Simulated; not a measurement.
# Single-point calculation of Al3Cu2

- system: Al3Cu2 (P-3m1, 5 atoms in the cell)
- method: DFT, PBEsol, plane waves, PAW, no spin polarisation

The structure derives from a Materials Project entry. Figures and captions count atoms from 1; the log counts them from 0 in places.

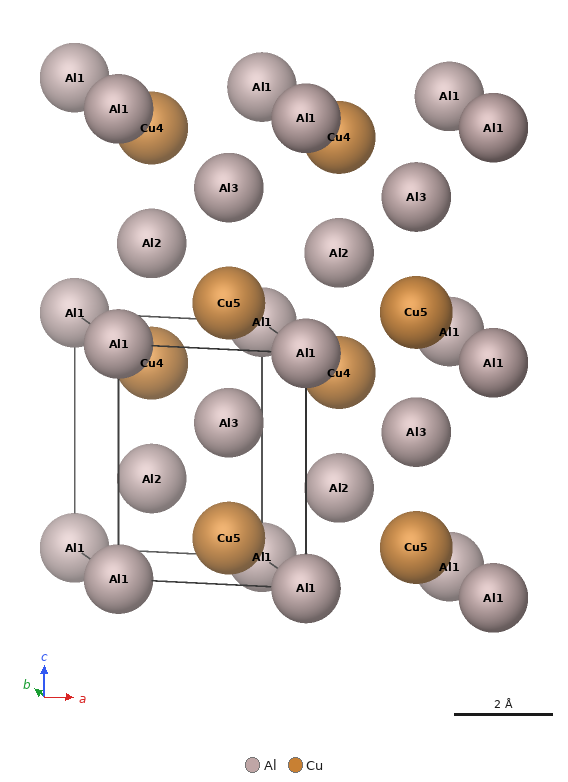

The structure as given in the input (spheres-only view of the cell of the calculation, repeated 2 × 1 × 2, seen slightly off an axis; atoms are numbered from 1 in the order of the input).

The input:
```yaml
crystal:
  lattice:
    - [4.0166138894, 0.0, 0.0]
    - [-2.0083069447, 3.4784896654, 0.0]
    - [0.0, 0.0, 4.8824588256]
  atoms:
    - { symbol: Al, position: [0.0, 0.0, 0.0] }
    - { symbol: Al, position: [0.3333333333, 0.6666666667, 0.3524894551] }
    - { symbol: Al, position: [0.6666666667, 0.3333333333, 0.6475105449] }
    - { symbol: Cu, position: [0.3333333333, 0.6666666667, 0.8433130502] }
    - { symbol: Cu, position: [0.6666666667, 0.3333333333, 0.1566869498] }
basis:
  ecutwfc: 420
kpoints:
  mp_grid: { grid: [12, 12, 8] }
hamiltonian:
  xc: pbesol
scf:
  occupations: { method: gaussian, width: 0.1 }
  lower_state_search: "off"
output:
  forces: true
  eigenvalues: true
  stress: true
```

Run on 1 thread of Intel Xeon @ 2.50GHz (Skylake/Cascade Lake), 32 GiB of memory available, shared host.

Launch command:
```bash
dft run input.yaml --threads 1 --pin off --max-ram 2560MiB --backend cpu --events-out ev --progress --plain --runs-dir out
```

Log:
```
Engine: dft, x86_64-unknown-linux-gnu
Pseudopotentials: kind: paw
Pseudopotential: Al, paw, valence charge 3, recommended cutoff 420 eV (normal), Al.paw
Pseudopotential: Cu, paw, valence charge 19, recommended cutoff 420 eV (normal), Cu.paw
Functional definition: PBEsol
  exchange = pbesol_x
  correlation = pbesol_c
Crystal: 5 atoms, lattice volume = 68.216 Å³
Basis set: ecut = 420 eV, 1361 PW (Γ), exchange–correlation on 54×54×72 points (8 copies of the dense FFT grid, shifted against one another)
Bands: 29, of which v1, the nominal top of the filled ones, is band 24 counted from 1 (23 counted from 0)
Symmetry: 12 space group operations
Space group: P-3m1 (ITA 164), of the structure as read, at distance tolerance 4.1e-5 Å
k-points: 131 of 1152
Non-local potential: Al, projectors of the file, l = 0: 2, l = 1: 2, l = 2: 1
Non-local potential: Cu, projectors of the file, l = 0: 3, l = 1: 2, l = 2: 3, l = 3: 1
PAW form: soft (Blöchl's): semilocal exchange-correlation on the pseudo side does not see the compensation charge
PAW frozen core: Al, regenerated for the run's functional, and the local potential with it (the file was generated under x = pbe(κ = 0.804, μ = 0.2195149727645171), c = pbe(β = 0.06672455060314922))
PAW frozen core: Cu, regenerated for the run's functional, and the local potential with it (the file was generated under x = pbe(κ = 0.804, μ = 0.2195149727645171), c = pbe(β = 0.06672455060314922))
PAW one-centre angular grid: Al, 110 points (default); XC on 64 Gauss nodes
PAW one-centre angular grid: Cu, 590 points (default); XC on 64 Gauss nodes
Initial density: superposition of atomic densities (neutral atoms: chi_scale 0, normalization atom), corrected by the library's trained network
Initial wavefunctions: pseudopotential atomic-orbital guess
Functional: x = pbesol(κ = 0.804, μ = 0.12345679012345678), c = pbesol(β = 0.046)
SCF iter   1: F=—  HF=-14751.957642 eV  |F-HF|=—  |Δ(HF+E_count)|=         —  Δρ=1.33e-2  dr2=7.28e-2  ethr=1.77e-3  ⟨swp⟩=6.3  Hψ=17073  notcnv=0
preconditioner: auto → Kerker (q_TF=auto, 2.564 Å⁻¹)  [metal: Δε(μ)=0.036 eV  Ē_g=7.937 eV  σ=0.100 eV  W_gap=0.20  n_scr=20 (ndim 8)  ℏωp=25.0 eV  f_vac=0.000  D(μ)=1.18/eV (n_scr^D=2)]
SCF iter   2: F=—  HF=-14751.944739 eV  |F-HF|=—  |Δ(HF+E_count)|=   1.29e-2  Δρ=1.57e-3  dr2=2.34e-3  ethr=1.55e-4  ⟨swp⟩=2.0  Hψ=7000  notcnv=0  defer=144
SCF iter   3: F=—  HF=-14751.943616 eV  |F-HF|=—  |Δ(HF+E_count)|=   1.12e-3  Δρ=1.73e-3  dr2=2.48e-3  ethr=4.98e-6  ⟨swp⟩=2.1  Hψ=6267  notcnv=0  defer=144
SCF iter   4: F=—  HF=-14751.943145 eV  |F-HF|=—  |Δ(HF+E_count)|=   4.71e-4  Δρ=7.51e-4  dr2=6.09e-4  ethr=4.98e-6  ⟨swp⟩=1.0  Hψ=3663  notcnv=0  defer=144
SCF iter   5: F=—  HF=-14751.943020 eV  |F-HF|=—  |Δ(HF+E_count)|=   1.24e-4  Δρ=2.29e-4  dr2=5.61e-5  ethr=1.30e-6  ⟨swp⟩=1.9  Hψ=4040  notcnv=0  defer=144
SCF iter   6: F=—  HF=-14751.942950 eV  |F-HF|=—  |Δ(HF+E_count)|=   6.99e-5  Δρ=3.73e-5  dr2=2.10e-6  ethr=1.19e-7  ⟨swp⟩=2.3  Hψ=5228  notcnv=0  defer=144
SCF iter   7: F=-14751.942950 eV  HF=-14751.942950 eV  |F-HF|=2.36e-8  |Δ(HF+E_count)|=   6.14e-7  Δρ=8.95e-6  dr2=5.58e-8  ethr=2.13e-10  ⟨swp⟩=6.9  Hψ=18837  notcnv=0
SCF 1 converged in 7 iterations: F = -14751.942950 eV  dr2 = 5.58e-8
  greatest PAW one-centre occupation: 1.000 electrons in one spin orbital (limit 2), on the Cu atom at site 4 (counted from 0), in its partial waves of l = 0
SCF converged after 7 iterations
Free energy (F): -14751.942950 eV
Harris-Foulkes:  -14751.942950 eV  (|F-HF|=2.36e-8)
Internal energy: -14751.936969 eV  (E = F + TS)
E sigma→0 (E₀):  -14751.939959 eV
Entropy (-TS):   -0.005981 eV (-1.196 meV/atom)
Fermi energy:    12.176946 eV
--- Per-component energies (eV) ---
  E_band       = -901.216968
  E_kinetic    = 676.795121
  E_local      = -11474.535886  (includes V_loc(G=0)·N_el)
  E_nonlocal   = 802.269054
  E_hartree    = 5155.643068
  E_xc         = -301.864417
  E_vxc        = -325.675435  (∫ρ·V_xc dr)
  E_paw        = -4607.055248  (= ΣΔE_a)
  E_vpaw       = -891.363982  (= ΣTr[D̂ρ^β])
  E_aug_tail   = 0.000485  (compensation charges beyond the density's cutoff)
  E_ewald      = -5003.658968
  E_core_change = 0.469821  (= ΣΔE_core)
  E_smearing   = -0.005981  (= −TS)
  E_closure    = 0.000000  (closes the sum)
  Σ components = -14751.942950   (vs F -14751.942950, Δ=0.00e0)
--- Forces (eV/Å), atoms counted from 1 ---
  atom   1  Al     0.00000000     0.00000000     0.00000000
  atom   2  Al    -0.00000000     0.00000000     0.00033082
  atom   3  Al    -0.00000000    -0.00000000    -0.00033082
  atom   4  Cu     0.00000000     0.00000000    -0.00046172
  atom   5  Cu     0.00000000    -0.00000000     0.00046172
  max |Σ_I F_I| component: 8.10e-18 eV/Å
--- Stress (GPa, compression-positive) ---
        7.804540      -0.000000       0.000000
       -0.000000       7.804540       0.000000
        0.000000       0.000000       8.063379
  P = ⅓ Tr σ = 7.8908 GPa (78.908 kbar)
--- Band table (eV; the first three rows and the last of 131) ---
  k-point 0: bands = ["-102.0675", "-102.0655", "-59.5864", "-59.5786", "-59.5740", "-59.5740", "-59.5646", "-59.5646", "0.4103", "5.4072", "5.9746", "6.4849", "6.4849", "6.8556", "6.8556", "7.4441", "7.4441", "7.8486", "7.8486", "8.3524", "8.3557", "11.8957", "11.8957", "13.5490", "13.5490", "14.9771", "15.2706", "17.7413", "17.7413"]
  k-point 1: bands = ["-102.0675", "-102.0655", "-59.5864", "-59.5786", "-59.5740", "-59.5740", "-59.5646", "-59.5646", "0.5030", "4.8423", "6.1749", "6.4715", "6.4715", "6.8472", "6.8472", "7.4662", "7.4662", "7.8134", "7.8488", "7.8488", "9.4409", "12.0007", "12.0007", "13.5988", "13.5988", "14.9991", "15.3245", "16.8264", "16.8264"]
  k-point 2: bands = ["-102.0675", "-102.0655", "-59.5864", "-59.5786", "-59.5740", "-59.5740", "-59.5646", "-59.5646", "0.7740", "3.9106", "6.3317", "6.4415", "6.4415", "6.8251", "6.8251", "7.5254", "7.5254", "7.6166", "7.8425", "7.8425", "10.9428", "12.3091", "12.3091", "13.7278", "13.7278", "15.0591", "15.4737", "15.7431", "15.7431"]
  k-point 130: bands = ["-102.0665", "-102.0665", "-59.5846", "-59.5846", "-59.5754", "-59.5673", "-59.5673", "-59.5634", "5.0397", "5.1437", "5.1437", "5.5896", "5.5896", "6.3560", "7.1068", "7.1068", "7.1100", "7.5312", "7.8166", "7.8166", "8.1476", "8.2159", "8.2159", "9.6380", "17.0310", "17.4780", "17.4780", "18.3854", "18.3854"]
```

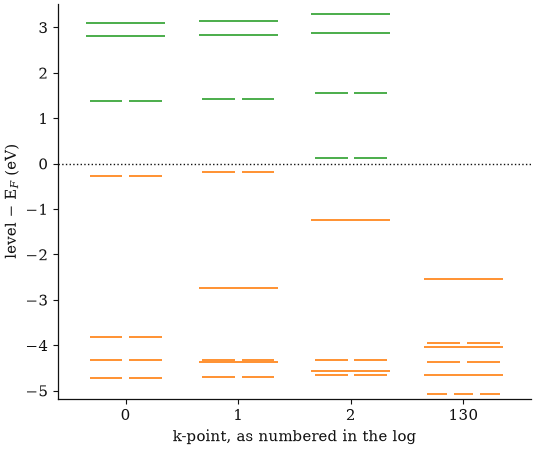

Kohn–Sham levels near the Fermi level (dotted) at the few k-points that the log prints; levels within 0.02 eV of each other stand side by side. The system is metallic on the full mesh.

Key numbers:

- outcome: converged
- space group (tolerance 0.01 Å): P-3m1 (164)
- electrons treated: 47
- free energy: −14751.9429 eV
- Fermi energy: 12.177 eV
- gap on the k-point mesh: none (metallic)
- pressure: 7.89 GPa
- largest force (length of the vector): under 0.001 eV/Å
- wall time: 12 s
- peak memory: 0.53 GiB

Remarks:

Settings chosen away from the usual ones: scf.lower_state_search set to off. The cell is under a pressure of 7.9 GPa at this level, so it is not at its equilibrium volume.
